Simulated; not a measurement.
# CrAgO2 (R-3m): which electronic and magnetic state is lowest

Which start takes CrAgO2 (R-3m) lowest in energy?

Program: an electronic-structure code. Level of theory: DFT PBE+U (U_eff = 2.7 eV on Cr 3d), scalar-relativistic, plane waves, PAW. These are calculated values, not measurements.

**1. Starting point**

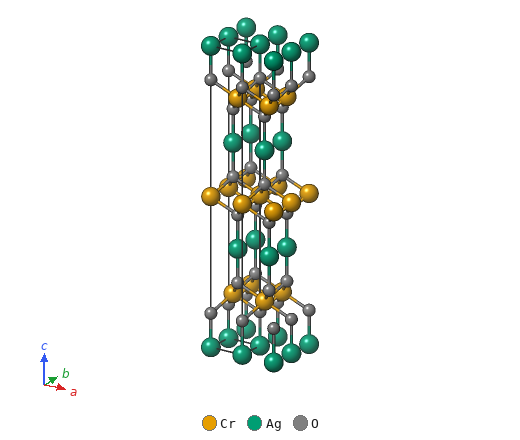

Start, viewed slightly off an axis; chromium amber, silver teal, oxygen grey. 2×2×1 cells are drawn. Atoms on the faces are drawn again on the opposite ones. The cell drawn here is the conventional one.

As a file:

```cif
data_structure
_symmetry_space_group_name_H-M 'P 1'
_symmetry_Int_Tables_number 1
_cell_length_a 6.3936
_cell_length_b 6.3936
_cell_length_c 6.3936
_cell_angle_alpha 27.029
_cell_angle_beta 27.029
_cell_angle_gamma 27.029
_cell_volume 47.61
loop_
_atom_site_label
_atom_site_type_symbol
_atom_site_fract_x
_atom_site_fract_y
_atom_site_fract_z
_atom_site_occupancy
Cr1 Cr 0.50000 0.50000 0.50000 1
Ag1 Ag 0.00000 0.00000 0.00000 1
O1 O 0.11271 0.11271 0.11271 1
O2 O 0.88729 0.88729 0.88729 1
```

Origin of the cell: volume kept, shape and atoms relaxed. At PBE+U (U_eff = 2.7 eV on Cr 3d), an earlier run found 6.74 GPa for this cell of 11.903 Å³/atom (10×10×10 mesh), gap on the mesh 1.44 eV, moments in the atoms' spheres Cr 2.46 μB. The cell is compressed at this level.

**2. No spin polarisation**

The input, input.yaml:

```yaml
crystal:
  lattice:
    - [1.4941392177, 0.8626416795, 6.1564706516]
    - [-1.4941392177, 0.8626416795, 6.1564706516]
    - [0.0, -1.7252833591, 6.1564706516]
  atoms:
    - { symbol: Cr, position: [0.5, 0.5, 0.5] }
    - { symbol: Ag, position: [0.0, 0.0, 0.0] }
    - { symbol: O, position: [0.112712123, 0.112712123, 0.112712123] }
    - { symbol: O, position: [0.887287877, 0.887287877, 0.887287877] }
basis:
  ecutwfc: 420
  ecutrho_ratio: 4
kpoints:
  mp_grid: { grid: [10, 10, 10] }
hamiltonian:
  xc: pbe
  hubbard: { sites: [{ species: Cr, l: d, u_eff: 2.7 }] }
scf:
  occupations: { method: gaussian, width: 0.05 }
output:
  forces: true
  stress: true
  eigenvalues: true
  populations: true
  hubbard: { sites: [{ species: Cr, l: d }] }
```

Started as:

```bash
$ dft run input.yaml --threads 4 --pin off --max-ram 9216MiB --backend cpu --events-out ev --progress --plain --runs-dir out
```

Output (excerpt; [...] marks lines left out):

```text
Warning: RAYON_NUM_THREADS=4 ignored (pool sized by the plan → 4); use --threads N
[...]
Cr: projections on atomic orbitals take those of the free atom [Ne] 3s2 3p6 3d5 4s1, of charge +0.00 (hamiltonian.pseudopotentials.projection_atoms); the dataset's partial waves leave at most 7.0e-7 of an orbital's norm unspanned inside its sphere
Ag: projections on atomic orbitals take those of the free atom [Ar 3d10] 4s2 4p6 4d10 5s1, of charge +0.00 (hamiltonian.pseudopotentials.projection_atoms); the dataset's partial waves leave at most 1.2e-5 of an orbital's norm unspanned inside its sphere
O: projections on atomic orbitals take those of the free atom [He] 2s2 2p4, of charge +0.00 (hamiltonian.pseudopotentials.projection_atoms); the dataset's partial waves leave at most 1.9e-8 of an orbital's norm unspanned inside its sphere
[...]
Pseudopotentials: kind: paw
Pseudopotential: Cr, paw, valence charge 14, recommended cutoff 420 eV (normal), Cr.paw
Pseudopotential: Ag, paw, valence charge 19, recommended cutoff 420 eV (normal), Ag.paw
Pseudopotential: O, paw, valence charge 6, recommended cutoff 420 eV (normal), O.paw
Functional definition: PBE
[...]
Crystal: 4 atoms, lattice volume = 47.611 Å³
Basis set: ecut = 420 eV, 915 PW (Γ), FFT grids on a1−a3, a2−a3, a3, exchange–correlation on 40×40×90 points (8 copies of the dense FFT grid, shifted against one another)
[...]
SCF iter  17: F=-12099.096572 eV  HF=-12099.096572 eV  |F-HF|=2.09e-8  |Δ(HF+E_count)|=   3.67e-7  Δρ=7.50e-6  dr2=4.53e-8  ethr=2.22e-10  ⟨swp⟩=2.5  Hψ=12006  notcnv=0
[...]
SCF converged after 17 iterations
Free energy (F): -12099.096572 eV
[...]
E sigma→0 (E₀):  -12099.092949 eV
Entropy (-TS):   -0.007245 eV (-1.811 meV/atom)
Fermi energy:    13.286933 eV
[...]
--- Forces (eV/Å), atoms counted from 1 ---
  atom   1  Cr     0.00000000     0.00000000    -0.00000000
  atom   2  Ag     0.00000000     0.00000000     0.00000000
  atom   3  O      0.00000000    -0.00000000     0.15079589
  atom   4  O      0.00000000     0.00000000    -0.15079589
[...]
--- Stress (GPa, compression-positive) ---
       -6.974813       0.000000       0.000000
        0.000000      -6.974813      -0.000000
        0.000000      -0.000000      11.797094
  P = ⅓ Tr σ = -0.7175 GPa (-7.175 kbar)
--- Band table (eV; the first three rows and the last of 116) ---
[... band rows left out ...]
[...]
Occupation matrices written to <dir>
--- Löwdin populations: 4 sites ---
  site symbol       q [e]
     0     Cr     12.8813
     1     Ag     18.4967
     2      O      6.7268
     3      O      6.7268
  spilling = 0.003740 (of n_electrons = 45.000000)
--- Occupation matrices: 1 shell (run DFT+U table (all-electron-ortho-atomic); ε = 9.44e-3) ---
  Cr0 d_3D: site group D3d (-3m)
  Cr0 d_3D -      Tr n = 2.2550  λ = 0.291 0.291 0.409 0.409 0.856  [2× xz 0.34 Eg(1.00) | 2× x2-y2 0.34 Eg(1.00) | z2 1.00 A1g(1.00)]
  Tr n, λ and their labels are of the run-group-symmetrised matrices; stabiliser: 24 of 24 elements of G0×{1,Θ} (closed), max defect 1.3e-15 at τ = 2.0e-3
```

It took 2.8 s on 4 threads of Intel Xeon 6975P-C (Granite Rapids), shared host; peak memory 0.6 GiB.

Result: volume 11.903 Å³/atom, pressure -0.72 GPa, a metal on this mesh.

**3. Seeding on a coarse mesh: small parallel starting moments**

input.yaml: that of step 2 with these lines changed.

```diff
@@ -6,3 +6,3 @@
   atoms:
-    - { symbol: Cr, position: [0.5, 0.5, 0.5] }
+    - { symbol: Cr, position: [0.5, 0.5, 0.5], spin: 0.5 }
     - { symbol: Ag, position: [0.0, 0.0, 0.0] }
@@ -14,3 +14,3 @@
 kpoints:
-  mp_grid: { grid: [10, 10, 10] }
+  mp_grid: { grid: [5, 5, 5] }
 hamiltonian:
@@ -26 +26,3 @@
   hubbard: { sites: [{ species: Cr, l: d }] }
+magnetization:
+  spin_polarized: true
```

Started as:

```bash
$ dft run input.yaml --threads 4 --pin off --max-ram 9216MiB --backend cpu --events-out ev --progress --plain --runs-dir out
```

Output:

```text
Warning: RAYON_NUM_THREADS=4 ignored (pool sized by the plan → 4); use --threads N
basis.fft_grid_basis auto: the FFT boxes are laid along the combinations [[1, 0, -1], [0, 1, -1], [0, 0, 1]] of the cell's own vectors, 2.988, 2.988 and 6.394 Å long. The dense box has 20×20×45 points. Along the cell's own vectors, as sized, it would have 45×45×45, 5.06 times as many. Of the 12 symmetry operations that the crystal satisfies within crystal.symmetry.tolerance (time reversal apart; of a slab, those that keep its plane) the dense box along the cell's own vectors carries 12, and the one as laid loses 8 of those. basis.fft_grid_basis: typed keeps the cell's own vectors: state it where this run's energies or levels are differenced outside the engine with another run's, or held beside a run that keeps those vectors.
Cr: projections on atomic orbitals take those of the free atom [Ne] 3s2 3p6 3d5 4s1, of charge +0.00 (hamiltonian.pseudopotentials.projection_atoms); the dataset's partial waves leave at most 7.0e-7 of an orbital's norm unspanned inside its sphere
Ag: projections on atomic orbitals take those of the free atom [Ar 3d10] 4s2 4p6 4d10 5s1, of charge +0.00 (hamiltonian.pseudopotentials.projection_atoms); the dataset's partial waves leave at most 1.2e-5 of an orbital's norm unspanned inside its sphere
O: projections on atomic orbitals take those of the free atom [He] 2s2 2p4, of charge +0.00 (hamiltonian.pseudopotentials.projection_atoms); the dataset's partial waves leave at most 1.9e-8 of an orbital's norm unspanned inside its sphere
Engine: dft, x86_64-unknown-linux-gnu
[... 5 set-up lines as earlier in the session ...]
  parameter kappa = 0.804
  parameter beta = 0.06672455060314922
  exchange = pbe_x(kappa = kappa, mu = beta*pi^2/3)
  correlation = pbe_c(beta = beta)
Crystal: 4 atoms, lattice volume = 47.611 Å³
Basis set: ecut = 420 eV, 915 PW (Γ), FFT grids on a1−a3, a2−a3, a3, exchange–correlation on 40×40×90 points (8 copies of the dense FFT grid, shifted against one another)
Bands: 28, of which v1, the nominal top of the filled ones, is band 23 counted from 1 (22 counted from 0)
Symmetry: 12 space group operations
Space group: R-3m (ITA 166), of the structure as read, at distance tolerance 3.6e-5 Å
Magnetic group: BNS 166.97 (UNI 1327), of the structure as read, at distance tolerance 3.6e-5 Å
k-points: 19 of 125
Non-local potential: Cr, projectors of the file, l = 0: 3, l = 1: 2, l = 2: 3, l = 3: 1
Non-local potential: Ag, projectors of the file, l = 0: 3, l = 1: 2, l = 2: 2, l = 3: 1
Non-local potential: O, projectors of the file, l = 0: 2, l = 1: 2, l = 2: 1
PAW form: soft (Blöchl's): semilocal exchange-correlation on the pseudo side does not see the compensation charge
PAW one-centre angular grid: Cr, 590 points (default); XC on 64 Gauss nodes
PAW one-centre angular grid: Ag, 590 points (default); XC on 64 Gauss nodes
PAW one-centre angular grid: O, 110 points (default); XC on 64 Gauss nodes
Initial density: superposition of atomic densities (chi_scale 0.1, normalization cell, long waves kept (reshape's long-wave potential 0.56 eV rms))
Starting moments: Σ|m| = 0.5 μB on 1 of 4 sites
Initial wavefunctions: pseudopotential atomic-orbital guess
Functional: x = pbe(κ = 0.804, μ = 0.2195149727645171), c = pbe(β = 0.06672455060314922)
SCF iter   1: F=—  HF=-12100.454293 eV  |F-HF|=—  |Δ(HF+E_count)|=         —  Δρ=9.77e-2 (↑5.55e-2 ↓9.77e-2)  dr2=2.27e1  dr2_m=3.08e-1  M=1.113 μB ∫|m|=1.138 μB  β_m=1.00  ethr=3.10e-3  ⟨swp⟩=4.9  Hψ=3676  notcnv=0
preconditioner: auto → none  [insulator: Δε(μ)=0.057 eV  Ē_g=10.045 eV  σ=0.050 eV  W_gap=0.51  n_scr=16 (ndim 8)  ℏωp=29.0 eV  f_vac=0.000  D(μ)=2.11/eV (n_scr^D=22)  ε∞_Penn≈9.3]
SCF iter   2: F=—  HF=-12117.402047 eV  |F-HF|=—  |Δ(HF+E_count)|=    1.69e1  Δρ=3.88e-1 (↑3.34e-1 ↓3.88e-1)  dr2=5.35e2  dr2_m=5.89e-1  M=0.299 μB ∫|m|=0.454 μB  β_m=0.30  ethr=3.10e-3  ⟨swp⟩=3.1  Hψ=2832  notcnv=0  defer=23
preconditioner: auto → Kerker (q_TF=auto, 2.703 Å⁻¹)  [metal: Δε(μ)=0.016 eV  Ē_g=8.744 eV  σ=0.050 eV  W_gap=0.18  n_scr=16 (ndim 8)  ℏωp=29.0 eV  f_vac=0.000  D(μ)=6.62/eV (n_scr^D=98)]
spin=Collinear: Kerker preconditioning applied to the charge; magnetization (m = ρ↑ − ρ↓) channel mixes plain (no charge-response kernel on spin).
SCF iter   3: F=—  HF=-12099.223729 eV  |F-HF|=—  |Δ(HF+E_count)|=    1.82e1  Δρ=6.51e-2 (↑5.62e-2 ↓6.51e-2)  dr2=1.48e0  dr2_m=1.29e0  M=1.903 μB ∫|m|=1.924 μB  β_m=1.00  ethr=3.10e-3  ⟨swp⟩=3.1  Hψ=2541  notcnv=0  defer=23
SCF iter   4: F=—  HF=-12100.028819 eV  |F-HF|=—  |Δ(HF+E_count)|=   8.05e-1  Δρ=4.86e-2 (↑4.56e-2 ↓4.86e-2)  dr2=4.46e-1  dr2_m=8.13e-1  M=2.984 μB ∫|m|=2.988 μB  β_m=1.00  ethr=3.10e-3  ⟨swp⟩=2.2  Hψ=1539  notcnv=0  defer=17
SCF iter   5: F=—  HF=-12100.715577 eV  |F-HF|=—  |Δ(HF+E_count)|=   6.87e-1  Δρ=1.36e-2 (↑9.89e-3 ↓1.36e-2)  dr2=1.89e-1  dr2_m=1.16e-2  M=3.000 μB ∫|m|=3.023 μB  β_m=1.00  ethr=9.91e-4  ⟨swp⟩=2.2  Hψ=1635  notcnv=0  defer=23
SCF iter   6: F=—  HF=-12101.307373 eV  |F-HF|=—  |Δ(HF+E_count)|=   5.92e-1  Δρ=7.87e-3 (↑5.02e-3 ↓7.87e-3)  dr2=4.01e-2  dr2_m=4.26e-3  M=3.000 μB ∫|m|=3.049 μB  β_m=0.30  ethr=4.21e-4  ⟨swp⟩=2.2  Hψ=1808  notcnv=0  defer=23
Mixer restart at iter 6: flushing history
spin-set hold released at iteration 6 (site moments contracting): the magnetisation degrees of freedom join the quasi-Newton model from the next iteration; the mixer history was flushed
SCF iter   7: F=—  HF=-12101.641959 eV  |F-HF|=—  |Δ(HF+E_count)|=   3.35e-1  Δρ=6.06e-3 (↑4.07e-3 ↓6.06e-3)  dr2=1.25e-2  dr2_m=6.92e-3  M=3.000 μB ∫|m|=3.068 μB  β_m=0.65  ethr=8.90e-5  ⟨swp⟩=2.2  Hψ=1893  notcnv=0  defer=23
SCF iter   8: F=—  HF=-12101.999188 eV  |F-HF|=—  |Δ(HF+E_count)|=   3.57e-1  Δρ=3.91e-3 (↑9.29e-4 ↓3.91e-3)  dr2=1.13e-2  dr2_m=1.22e-3  M=3.000 μB ∫|m|=3.131 μB  β_m=0.62  ethr=2.77e-5  ⟨swp⟩=2.0  Hψ=2125  notcnv=0  defer=23
SCF iter   9: F=—  HF=-12101.997712 eV  |F-HF|=—  |Δ(HF+E_count)|=   1.48e-3  Δρ=2.29e-3 (↑2.29e-3 ↓9.17e-4)  dr2=1.75e-3  dr2_m=9.38e-4  M=3.000 μB ∫|m|=3.143 μB  β_m=0.73  ethr=2.50e-5  ⟨swp⟩=2.4  Hψ=1866  notcnv=0  defer=23
SCF iter  10: F=—  HF=-12101.997990 eV  |F-HF|=—  |Δ(HF+E_count)|=   2.78e-4  Δρ=7.73e-4 (↑7.73e-4 ↓6.23e-4)  dr2=6.81e-4  dr2_m=1.43e-4  M=3.000 μB ∫|m|=3.150 μB  β_m=0.80  ethr=3.89e-6  ⟨swp⟩=2.4  Hψ=1707  notcnv=0  defer=23
SCF iter  11: F=—  HF=-12101.997978 eV  |F-HF|=—  |Δ(HF+E_count)|=   1.12e-5  Δρ=2.09e-4 (↑2.09e-4 ↓1.87e-4)  dr2=1.45e-4  dr2_m=6.64e-6  M=3.000 μB ∫|m|=3.156 μB  β_m=0.90  ethr=1.51e-6  ⟨swp⟩=2.5  Hψ=1700  notcnv=0  defer=23
SCF iter  12: F=—  HF=-12101.997962 eV  |F-HF|=—  |Δ(HF+E_count)|=   1.66e-5  Δρ=1.05e-4 (↑1.05e-4 ↓6.02e-5)  dr2=3.75e-5  dr2_m=8.77e-7  M=3.000 μB ∫|m|=3.158 μB  β_m=0.95  ethr=3.23e-7  ⟨swp⟩=2.4  Hψ=1571  notcnv=0  defer=23
SCF iter  13: F=—  HF=-12101.997955 eV  |F-HF|=—  |Δ(HF+E_count)|=   6.48e-6  Δρ=6.52e-5 (↑6.52e-5 ↓3.57e-5)  dr2=5.36e-6  dr2_m=1.45e-7  M=3.000 μB ∫|m|=3.158 μB  β_m=0.89  ethr=8.34e-8  ⟨swp⟩=2.1  Hψ=1279  notcnv=0  defer=23
SCF iter  14: F=—  HF=-12101.997954 eV  |F-HF|=—  |Δ(HF+E_count)|=   1.56e-6  Δρ=1.93e-5 (↑1.74e-5 ↓1.93e-5)  dr2=7.68e-7  dr2_m=9.17e-8  M=3.000 μB ∫|m|=3.158 μB  β_m=0.93  ethr=1.19e-8  ⟨swp⟩=2.1  Hψ=1656  notcnv=0  defer=23
SCF iter  15: F=-12101.997954 eV  HF=-12101.997954 eV  |F-HF|=3.04e-8  |Δ(HF+E_count)|=   1.90e-8  Δρ=8.49e-6 (↑8.49e-6 ↓6.39e-6)  dr2=8.61e-8  dr2_m=1.97e-9  M=3.000 μB ∫|m|=3.158 μB  ethr=2.22e-10  ⟨swp⟩=5.2  Hψ=3939  notcnv=0
SCF 1 converged in 15 iterations: F = -12101.997954 eV  dr2 = 8.61e-8
SCF converged after 15 iterations
Magnetization: 3.0000 μB (24.0000 up, 21.0000 down)
Absolute magnetization: 3.1599 μB (∫|ρ↑−ρ↓|, with the PAW one-centre terms)
Spin contamination: 0.0277 ħ² per cell (⟨S²⟩ above its minimum at these occupations)
Per-site moments (μB) at R_I (Å): [(2.4633924895108446, 0.8218623588239636), (0.00559322641330691, 0.858712235694674), (-0.02542771858014464, 0.8218623588239636), (-0.025427718580144764, 0.8218623588239636)]
Free energy (F): -12101.997954 eV
Harris-Foulkes:  -12101.997954 eV  (|F-HF|=3.04e-8)
Internal energy: -12101.997954 eV  (E = F + TS)
E sigma→0 (E₀):  -12101.997954 eV
Fermi energy:    13.056624 eV
--- Per-component energies (eV) ---
  E_band       = -511.305079
  E_kinetic    = 1218.258462
  E_local      = -4614.992209  (includes V_loc(G=0)·N_el)
  E_nonlocal   = 258.122691
  E_hartree    = 1975.858829
  E_xc         = -470.393496
  E_vxc        = -599.049228  (∫ρ·V_xc dr)
  E_hubbard    = 1.462307  (on-site DFT+U / exact-exchange correction)
  E_vhub       = -2.942013  (the Hubbard potential's part of the band-sum identity)
  E_paw        = -5414.376597  (= ΣΔE_a)
  E_vpaw       = -722.423596  (= ΣTr[D̂ρ^β])
  E_aug_tail   = 0.005536  (compensation charges beyond the density's cutoff)
  E_ewald      = -5055.943476
  E_smearing   = -0.000000  (= −TS)
  E_closure    = -0.000000  (closes the sum)
  Σ components = -12101.997954   (vs F -12101.997954, Δ=0.00e0)
--- Forces (eV/Å), atoms counted from 1 ---
  atom   1  Cr     0.00000000     0.00000000     0.00000000
  atom   2  Ag     0.00000000     0.00000000    -0.00000000
  atom   3  O      0.00000000     0.00000000    -0.00916670
  atom   4  O      0.00000000    -0.00000000     0.00916670
  max |Σ_I F_I| component: 3.16e-30 eV/Å
--- Stress (GPa, compression-positive) ---
        6.745062       0.000000       0.000000
        0.000000       6.745062       0.000000
        0.000000       0.000000       6.520824
  P = ⅓ Tr σ = 6.6703 GPa (66.703 kbar)
--- Band table (eV; the first three rows and the last of 38) ---
  k-point 0 ↑: bands = ["-78.7604", "-60.2548", "-42.2897", "-42.1901", "-42.1901", "-31.5823", "-31.5261", "-31.5261", "-6.9392", "-5.3653", "4.7292", "7.2293", "7.2293", "7.2565", "8.6671", "8.6671", "9.2907", "9.5336", "9.5336", "10.5032", "10.5032", "10.6001", "10.6001", "11.0501", "14.3334", "16.0913", "16.0913", "18.6309"]
  k-point 1 ↑: bands = ["-78.7576", "-60.2460", "-42.2864", "-42.2189", "-42.1974", "-31.5875", "-31.5715", "-31.5395", "-6.5618", "-5.3964", "5.2394", "6.4544", "7.5554", "7.7093", "8.3183", "8.7723", "9.0634", "9.3307", "9.3905", "9.5815", "10.0196", "11.0780", "11.3112", "11.4804", "14.6864", "15.4401", "15.9452", "20.0406"]
  k-point 2 ↑: bands = ["-78.7530", "-60.2362", "-42.2812", "-42.2654", "-42.2093", "-31.6838", "-31.5611", "-31.5541", "-5.8532", "-5.5063", "5.6165", "6.1503", "7.1274", "7.6739", "8.0175", "8.2160", "8.4857", "9.7800", "9.9169", "10.0524", "10.5981", "11.2664", "11.3979", "11.6423", "14.9753", "15.5522", "15.8900", "19.9869"]
  k-point 18 ↓: bands = ["-78.7531", "-57.1921", "-42.2826", "-42.2152", "-42.1939", "-28.6379", "-28.5820", "-28.5093", "-6.3947", "-5.5479", "6.6365", "7.1877", "7.7393", "8.0448", "8.3389", "8.4269", "8.7846", "9.1267", "9.4890", "10.3282", "10.7684", "14.7518", "15.8511", "16.3405", "16.6872", "17.3995", "17.4531", "19.3864"]
Occupation matrices written to <dir>
--- Löwdin populations: 4 sites ---
  site symbol       q [e]    m [muB]
     0     Cr     12.7328     2.9415
     1     Ag     18.4630     0.0477
     2      O      6.8070    -0.0183
     3      O      6.8070    -0.0183
  spilling = 0.004225 (of n_electrons = 45.000000)
--- Occupation matrices: 1 shell (run DFT+U table (all-electron-ortho-atomic); ε = 5.36e-3) ---
  Cr0 d_3D: site group D3d (-3m)
  Cr0 d_3D up     Tr n = 3.6260  λ = 0.338 0.338 0.983 0.984 0.984  [2× xz 0.31 Eg(1.00) | 3× z2 0.33 Eg(0.67)]
  Cr0 d_3D dn     Tr n = 0.7197  λ = 0.073 0.087 0.087 0.237 0.237  [z2 1.00 A1g(1.00) | 2× x2-y2 0.29 Eg(1.00) | 2× xz 0.29 Eg(1.00)]
  Tr n, λ and their labels are of the run-group-symmetrised matrices; stabiliser: 12 of 24 elements of G0×{1,Θ} (closed), max defect 1.7e-15 at τ = 1.1e-3
```

It took 1.5 s on 4 threads of Intel Xeon 6975P-C (Granite Rapids), shared host; peak memory 0.46 GiB.

This gives: volume 11.903 Å³/atom, pressure 6.67 GPa, gap on the mesh 1.45 eV, moments in the atoms' spheres Cr 2.46 μB.

[end of part 1 of 2]
